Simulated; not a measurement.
## Geometry relaxation of Pt3Te4 (part 1 of 2)

- system: Pt3Te4 (R-3m, 7 atoms in the cell)
- method: DFT PBEsol, scalar-relativistic, plane waves, PAW, no spin polarisation

The structure derives from an entry of the Crystallography Open Database. Figures and captions count atoms from 1; the log counts them from 0 in places.

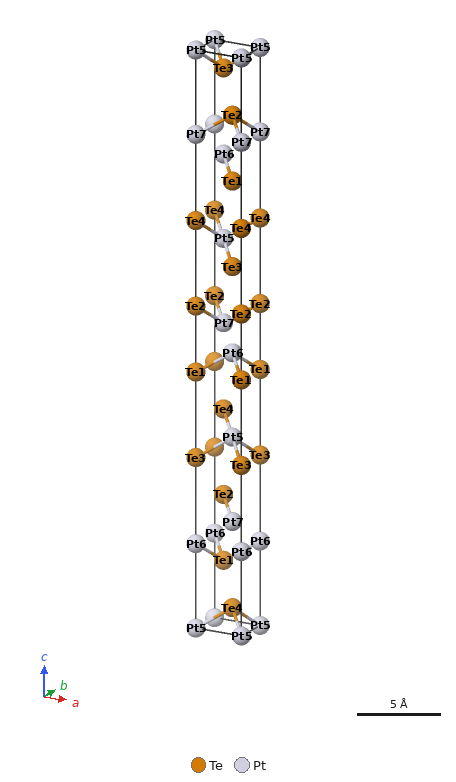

Fig. 1: The input geometry (ball-and-stick view of the cell 3 times as large as that of the calculation, set on its symmetry axes, seen slightly off an axis; atoms are numbered from 1 in the order of the input). An atom can appear more than once, as a periodic image.

The input:
```yaml
crystal:
  lattice:
    - [1.994, 1.1512364368, 11.7966666667]
    - [-1.994, 1.1512364368, 11.7966666667]
    - [0.0, -2.3024728735, 11.7966666667]
  atoms:
    - { symbol: Te, position: [0.443, 0.443, 0.443] }
    - { symbol: Te, position: [0.557, 0.557, 0.557] }
    - { symbol: Te, position: [0.295, 0.295, 0.295] }
    - { symbol: Te, position: [0.705, 0.705, 0.705] }
    - { symbol: Pt, position: [0.0, 0.0, 0.0] }
    - { symbol: Pt, position: [0.146, 0.146, 0.146] }
    - { symbol: Pt, position: [0.854, 0.854, 0.854] }
basis:
  ecutwfc: 420
kpoints:
  mp_grid: { grid: [6, 6, 6] }
hamiltonian:
  xc: pbesol
scf:
  occupations: { method: gaussian, width: 0.1 }
output:
  forces: true
  stress: true
  eigenvalues: true
relax:
  adjacent_minimum: "off"
  f_tol: 0.05
  max_steps: 80
  cell: { stress_tol: 0.5 }
```

Machine: 4 threads of Intel Xeon @ 2.50GHz (Skylake/Cascade Lake), 32 GiB of memory available, shared host.

Launched with:
```bash
dft run input.yaml --threads 4 --pin off --max-ram 10240MiB --backend cpu --events-out ev --progress --plain --runs-dir out
```

The program's output:
```
basis.fft_grid_basis auto: the FFT boxes are laid along the combinations [[1, 0, -1], [0, 1, -1], [0, 0, 1]] of the cell's own vectors, 3.988, 3.988 and 12.019 Å long. The dense box has 27×27×81 points. Along the cell's own vectors, as sized, it would have 81×81×81, 9.00 times as many. Of the 12 symmetry operations that the crystal satisfies within crystal.symmetry.tolerance (time reversal apart; of a slab, those that keep its plane) the dense box along the cell's own vectors carries 12, and the one as laid loses 8 of those. basis.fft_grid_basis: typed keeps the cell's own vectors: state it where this run's energies or levels are differenced outside the engine with another run's, or held beside a run that keeps those vectors.
Engine: dft, x86_64-unknown-linux-gnu
Pseudopotentials: kind: paw
Pseudopotential: Te, paw, valence charge 16, recommended cutoff 420 eV (normal), Te.paw
Pseudopotential: Pt, paw, valence charge 18, recommended cutoff 420 eV (normal), Pt.paw
Functional definition: PBEsol
  exchange = pbesol_x
  correlation = pbesol_c
Crystal: 7 atoms, lattice volume = 162.480 Å³
Basis set: ecut = 420 eV, 3183 PW (Γ), FFT grids on a1−a3, a2−a3, a3, exchange–correlation on 54×54×162 points (8 copies of the dense FFT grid, shifted against one another)
Bands: 71, of which v1, the nominal top of the filled ones, is band 59 counted from 1 (58 counted from 0)
Symmetry: 12 space group operations
Space group: R-3m (ITA 166), of the structure as read, at distance tolerance 5.5e-5 Å
k-points: 32 of 216
Non-local potential: Te, projectors of the file, l = 0: 2, l = 1: 2, l = 2: 2, l = 3: 2
Non-local potential: Pt, projectors of the file, l = 0: 3, l = 1: 2, l = 2: 2, l = 3: 1
PAW form: soft (Blöchl's): semilocal exchange-correlation on the pseudo side does not see the compensation charge
PAW frozen core: Te, regenerated for the run's functional, and the local potential with it (the file was generated under x = pbe(κ = 0.804, μ = 0.2195149727645171), c = pbe(β = 0.06672455060314922))
PAW frozen core: Pt, regenerated for the run's functional, and the local potential with it (the file was generated under x = pbe(κ = 0.804, μ = 0.2195149727645171), c = pbe(β = 0.06672455060314922))
PAW one-centre angular grid: Te, 590 points (default); XC on 64 Gauss nodes
PAW one-centre angular grid: Pt, 590 points (default); XC on 64 Gauss nodes
Initial density: superposition of atomic densities (neutral atoms: chi_scale 0, normalization atom), corrected by the library's trained network
Initial wavefunctions: pseudopotential atomic-orbital guess
Functional: x = pbesol(κ = 0.804, μ = 0.12345679012345678), c = pbesol(β = 0.046)
SCF iter   1: F=—  HF=-64760.139013 eV  |F-HF|=—  |Δ(HF+E_count)|=         —  Δρ=4.50e-3  dr2=6.46e-2  ethr=1.77e-3  ⟨swp⟩=6.3  Hψ=8576  notcnv=0  defer=15
preconditioner: auto → LDOS  [metal: Δε(μ)=0.064 eV  Ē_g=8.756 eV  σ=0.100 eV  W_gap=0.33  n_scr=50 (ndim 8)  ℏωp=21.4 eV  f_vac=0.013  D(μ)=2.36/eV (n_scr^D=6)  β→1.0]
SCF iter   2: F=—  HF=-64760.138759 eV  |F-HF|=—  |Δ(HF+E_count)|=   2.54e-4  Δρ=4.07e-3  dr2=3.68e-2  ethr=5.47e-5  ⟨swp⟩=2.0  Hψ=4616  notcnv=0  defer=176
preconditioner: auto → Kerker (q_TF=auto, 2.587 Å⁻¹)  [metal: Δε(μ)=0.076 eV  Ē_g=8.767 eV  σ=0.100 eV  W_gap=0.39  n_scr=50 (ndim 8)  ℏωp=21.4 eV  f_vac=0.010  D(μ)=2.36/eV (n_scr^D=6)  β→0.5]
SCF iter   3: F=—  HF=-64760.127173 eV  |F-HF|=—  |Δ(HF+E_count)|=   1.16e-2  Δρ=8.78e-4  dr2=2.39e-3  ethr=3.12e-5  ⟨swp⟩=2.0  Hψ=3607  notcnv=0  defer=176
SCF iter   4: F=—  HF=-64760.127120 eV  |F-HF|=—  |Δ(HF+E_count)|=   5.25e-5  Δρ=2.51e-4  dr2=4.27e-4  ethr=2.02e-6  ⟨swp⟩=1.2  Hψ=2098  notcnv=0  defer=176
SCF iter   5: F=—  HF=-64760.127088 eV  |F-HF|=—  |Δ(HF+E_count)|=   3.21e-5  Δρ=8.15e-5  dr2=5.84e-5  ethr=3.62e-7  ⟨swp⟩=2.3  Hψ=2644  notcnv=0  defer=176
SCF iter   6: F=—  HF=-64760.127080 eV  |F-HF|=—  |Δ(HF+E_count)|=   7.66e-6  Δρ=3.35e-5  dr2=3.45e-6  ethr=4.95e-8  ⟨swp⟩=2.0  Hψ=2810  notcnv=0  defer=168
SCF iter   7: F=—  HF=-64760.127080 eV  |F-HF|=—  |Δ(HF+E_count)|=   1.83e-7  Δρ=1.33e-5  dr2=5.83e-7  ethr=2.93e-9  ⟨swp⟩=2.6  Hψ=3757  notcnv=0  defer=168
SCF iter   8: F=-64760.127080 eV  HF=-64760.127080 eV  |F-HF|=2.39e-9  |Δ(HF+E_count)|=   7.23e-9  Δρ=3.71e-6  dr2=3.48e-8  ethr=8.47e-11  ⟨swp⟩=11.0  Hψ=10551  notcnv=0
SCF 1 converged in 8 iterations: F = -64760.127080 eV  dr2 = 3.48e-8
  greatest PAW one-centre occupation: 1.000 electrons in one spin orbital (limit 2), on the Pt atom at site 4 (counted from 0), in its partial waves of l = 0
relax step   1: F+E_penalty+E_count = -64760.12708025 eV  Δ(F+E_penalty+E_count) = +0.000e0 eV  max|allowed force component| = 7.374e-1 eV/Å  Δτ_max = 0.0000 Å  P = -1.214 GPa  Ω = 162.480 Å³  (8 SCF iters, dr2 threshold 1.00e-7 eV, accepted)
Crystal: 7 atoms, lattice volume = 162.563 Å³
Initial density: handed on by an earlier stage of this run
Initial wavefunctions: those handed on with the density
iter 1 solved again at ethr=5.72e-5 eV; its pass at ethr=3.10e-3 eV (dr2=6.74e-2 eV) is discarded
SCF iter   1: F=—  HF=-64760.109606 eV  |F-HF|=—  |Δ(HF+E_count)|=         —  Δρ=7.38e-3  dr2=6.12e-2  ethr=5.72e-5  ⟨swp⟩=1.9  Hψ=9996  notcnv=0
preconditioner: auto → LDOS  [metal: Δε(μ)=0.099 eV  Ē_g=8.956 eV  σ=0.100 eV  W_gap=0.43  n_scr=50 (ndim 8)  ℏωp=21.4 eV  f_vac=0.016  D(μ)=1.71/eV (n_scr^D=4)  β→1.0]
SCF iter   2: F=—  HF=-64760.109513 eV  |F-HF|=—  |Δ(HF+E_count)|=   9.28e-5  Δρ=3.15e-3  dr2=4.00e-2  ethr=5.18e-5  ⟨swp⟩=2.0  Hψ=4211  notcnv=0
SCF iter   3: F=—  HF=-64760.100446 eV  |F-HF|=—  |Δ(HF+E_count)|=   9.07e-3  Δρ=1.40e-3  dr2=5.60e-3  ethr=3.39e-5  ⟨swp⟩=2.0  Hψ=3846  notcnv=0
SCF iter   4: F=—  HF=-64760.099298 eV  |F-HF|=—  |Δ(HF+E_count)|=   1.15e-3  Δρ=3.44e-4  dr2=3.42e-4  ethr=4.74e-6  ⟨swp⟩=2.0  Hψ=2930  notcnv=0
SCF iter   5: F=—  HF=-64760.099238 eV  |F-HF|=—  |Δ(HF+E_count)|=   6.03e-5  Δρ=6.54e-5  dr2=5.46e-6  ethr=2.90e-7  ⟨swp⟩=2.0  Hψ=3047  notcnv=0
SCF iter   6: F=-64760.099238 eV  HF=-64760.099238 eV  |F-HF|=5.06e-8  |Δ(HF+E_count)|=   2.88e-7  Δρ=2.08e-5  dr2=4.82e-7  ethr=5.93e-10  ⟨swp⟩=7.8  Hψ=11103  notcnv=0
SCF 2 converged in 6 iterations: F = -64760.099238 eV  dr2 = 4.82e-7
relax step   2: F+E_penalty+E_count = -64760.09923801 eV  Δ(F+E_penalty+E_count) = +2.784e-2 eV  max|allowed force component| = 9.267e-1 eV/Å  Δτ_max = 0.1947 Å  P = +2.605 GPa  Ω = 162.563 Å³  energy of the carried Pulay correction = -2.237e-5 eV  (6 SCF iters, dr2 threshold 7.00e-7 eV, rejected (line search))
Crystal: 7 atoms, lattice volume = 163.218 Å³
Basis set: ecut = 420 eV, 3207 PW (Γ), FFT grids on a1−a3, a2−a3, a3, exchange–correlation on 54×54×162 points (8 copies of the dense FFT grid, shifted against one another)
iter 1 solved again at ethr=1.63e-5 eV; its pass at ethr=3.10e-3 eV (dr2=1.92e-2 eV) is discarded
SCF iter   1: F=—  HF=-64760.196725 eV  |F-HF|=—  |Δ(HF+E_count)|=         —  Δρ=4.17e-3  dr2=2.48e-2  ethr=1.63e-5  ⟨swp⟩=2.1  Hψ=9846  notcnv=0
preconditioner: auto → LDOS  [metal: Δε(μ)=0.038 eV  Ē_g=8.832 eV  σ=0.100 eV  W_gap=0.21  n_scr=50 (ndim 8)  ℏωp=21.4 eV  f_vac=0.012  D(μ)=2.09/eV (n_scr^D=4)  β→1.0]
SCF iter   2: F=—  HF=-64760.196734 eV  |F-HF|=—  |Δ(HF+E_count)|=   9.15e-6  Δρ=1.83e-3  dr2=1.20e-2  ethr=1.63e-5  ⟨swp⟩=2.0  Hψ=3838  notcnv=0
SCF iter   3: F=—  HF=-64760.193997 eV  |F-HF|=—  |Δ(HF+E_count)|=   2.74e-3  Δρ=8.47e-4  dr2=1.93e-3  ethr=1.02e-5  ⟨swp⟩=2.0  Hψ=3847  notcnv=0
SCF iter   4: F=—  HF=-64760.193582 eV  |F-HF|=—  |Δ(HF+E_count)|=   4.15e-4  Δρ=1.73e-4  dr2=8.36e-5  ethr=1.64e-6  ⟨swp⟩=2.0  Hψ=2922  notcnv=0
SCF iter   5: F=—  HF=-64760.193555 eV  |F-HF|=—  |Δ(HF+E_count)|=   2.69e-5  Δρ=4.27e-5  dr2=3.17e-6  ethr=7.08e-8  ⟨swp⟩=2.0  Hψ=3790  notcnv=0
SCF iter   6: F=—  HF=-64760.193565 eV  |F-HF|=—  |Δ(HF+E_count)|=   9.95e-6  Δρ=1.20e-5  dr2=1.93e-7  ethr=2.69e-9  ⟨swp⟩=2.0  Hψ=3974  notcnv=0
SCF iter   7: F=—  HF=-64760.193565 eV  |F-HF|=—  |Δ(HF+E_count)|=   2.57e-8  Δρ=3.74e-6  dr2=1.05e-8  ethr=1.64e-10  ⟨swp⟩=2.0  Hψ=3311  notcnv=0
SCF iter   8: F=-64760.193565 eV  HF=-64760.193565 eV  |F-HF|=3.71e-10  |Δ(HF+E_count)|=   8.82e-9  Δρ=8.01e-7  dr2=5.25e-10  ethr=5.93e-12  ⟨swp⟩=6.0  Hψ=8520  notcnv=0
SCF 3 converged in 8 iterations: F = -64760.193565 eV  dr2 = 5.25e-10
relax step   3: F+E_penalty+E_count = -64760.19356511 eV  Δ(F+E_penalty+E_count) = -6.648e-2 eV  max|allowed force component| = 9.967e-2 eV/Å  Δτ_max = 0.0887 Å  P = -0.131 GPa  Ω = 163.218 Å³  energy of the carried Pulay correction = -1.999e-4 eV  (8 SCF iters, accepted)
Crystal: 7 atoms, lattice volume = 163.124 Å³
Basis set: ecut = 420 eV, 3219 PW (Γ), FFT grids on a1−a3, a2−a3, a3, exchange–correlation on 54×54×162 points (8 copies of the dense FFT grid, shifted against one another)
iter 1 solved again at ethr=3.08e-7 eV; its pass at ethr=3.10e-3 eV (dr2=3.63e-4 eV) is discarded
SCF iter   1: F=—  HF=-64760.194647 eV  |F-HF|=—  |Δ(HF+E_count)|=         —  Δρ=5.15e-4  dr2=2.43e-4  ethr=3.08e-7  ⟨swp⟩=3.0  Hψ=10426  notcnv=0
preconditioner: auto → LDOS  [metal: Δε(μ)=0.035 eV  Ē_g=8.834 eV  σ=0.100 eV  W_gap=0.19  n_scr=50 (ndim 8)  ℏωp=21.4 eV  f_vac=0.012  D(μ)=2.06/eV (n_scr^D=4)  β→1.0]
SCF iter   2: F=—  HF=-64760.194630 eV  |F-HF|=—  |Δ(HF+E_count)|=   1.67e-5  Δρ=1.26e-4  dr2=3.38e-5  ethr=2.06e-7  ⟨swp⟩=2.0  Hψ=3837  notcnv=0
SCF iter   3: F=—  HF=-64760.194623 eV  |F-HF|=—  |Δ(HF+E_count)|=   6.96e-6  Δρ=6.65e-5  dr2=1.01e-5  ethr=2.86e-8  ⟨swp⟩=2.0  Hψ=3948  notcnv=0
SCF iter   4: F=-64760.194620 eV  HF=-64760.194620 eV  |F-HF|=1.05e-7  |Δ(HF+E_count)|=   3.25e-6  Δρ=8.77e-6  dr2=1.37e-7  ethr=5.26e-10  ⟨swp⟩=4.8  Hψ=11114  notcnv=0
SCF 4 converged in 4 iterations: F = -64760.194620 eV  dr2 = 1.37e-7
relax step   4: F+E_penalty+E_count = -64760.19461981 eV  Δ(F+E_penalty+E_count) = -1.055e-3 eV  max|allowed force component| = 2.538e-2 eV/Å  Δτ_max = 0.0063 Å  P = -0.120 GPa  Ω = 163.124 Å³  energy of the carried Pulay correction = -1.745e-4 eV  (4 SCF iters, dr2 threshold 6.21e-7 eV, accepted)
Initial wavefunctions: pseudopotential atomic-orbital guess (no wavefunctions were taken with the density)
iter 1 solved again at ethr=1.25e-7 eV; its pass at ethr=3.10e-3 eV (dr2=1.47e-4 eV) is discarded
SCF iter   1: F=—  HF=-64760.194690 eV  |F-HF|=—  |Δ(HF+E_count)|=         —  Δρ=1.42e-4  dr2=8.25e-7  ethr=1.25e-7  ⟨swp⟩=4.0  Hψ=14454  notcnv=0
preconditioner: auto → LDOS  [metal: Δε(μ)=0.034 eV  Ē_g=8.835 eV  σ=0.100 eV  W_gap=0.19  n_scr=50 (ndim 8)  ℏωp=21.4 eV  f_vac=0.012  D(μ)=2.06/eV (n_scr^D=4)  β→1.0]
SCF iter   2: F=—  HF=-64760.194812 eV  |F-HF|=—  |Δ(HF+E_count)|=   1.23e-4  Δρ=9.00e-6  dr2=1.83e-7  ethr=7.00e-10  ⟨swp⟩=2.0  Hψ=4074  notcnv=0
SCF iter   3: F=—  HF=-64760.194812 eV  |F-HF|=—  |Δ(HF+E_count)|=   3.90e-8  Δρ=7.56e-6  dr2=1.44e-7  ethr=1.55e-10  ⟨swp⟩=2.0  Hψ=4065  notcnv=0
SCF iter   4: F=—  HF=-64760.194812 eV  |F-HF|=—  |Δ(HF+E_count)|=   8.50e-9  Δρ=2.83e-6  dr2=1.80e-8  ethr=1.22e-10  ⟨swp⟩=2.0  Hψ=2490  notcnv=0
SCF iter   5: F=-64760.194812 eV  HF=-64760.194812 eV  |F-HF|=8.00e-10  |Δ(HF+E_count)|=   4.26e-9  Δρ=6.62e-7  dr2=9.73e-10  ethr=5.93e-12  ⟨swp⟩=6.6  Hψ=8313  notcnv=0
SCF 5 converged in 5 iterations: F = -64760.194812 eV  dr2 = 9.73e-10
relax step   5: F+E_penalty+E_count = -64760.19481221 eV  Δ(F+E_penalty+E_count) = -1.924e-4 eV  max|allowed force component| = 2.525e-2 eV/Å  Δτ_max = 0.0000 Å  P = -0.120 GPa  Ω = 163.124 Å³  stress off target by 1.79e-1 GPa  SCF on the basis re-selected at this cell (its energy is not comparable with the rows above)  (5 SCF iters)
```

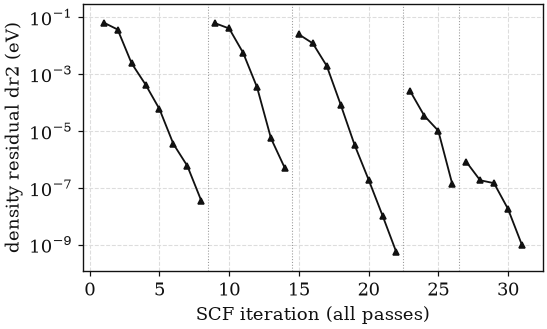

Fig. 2: Convergence of the self-consistent field: density residual dr2 against the SCF iteration. The dotted lines part the SCF passes of the relaxation: geometry steps, rejected trials and re-solves on a re-selected basis. The 5 passes take 4 to 8 iterations each, 31 in all.

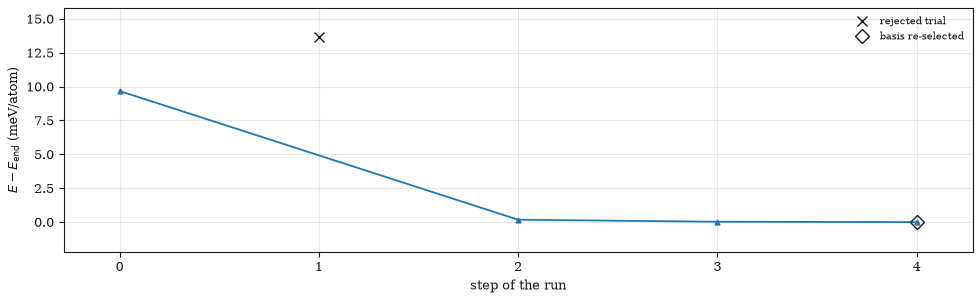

Fig. 3: Progress of the relaxation, step by step (the first geometry is step 0 here and step 1 in the log).
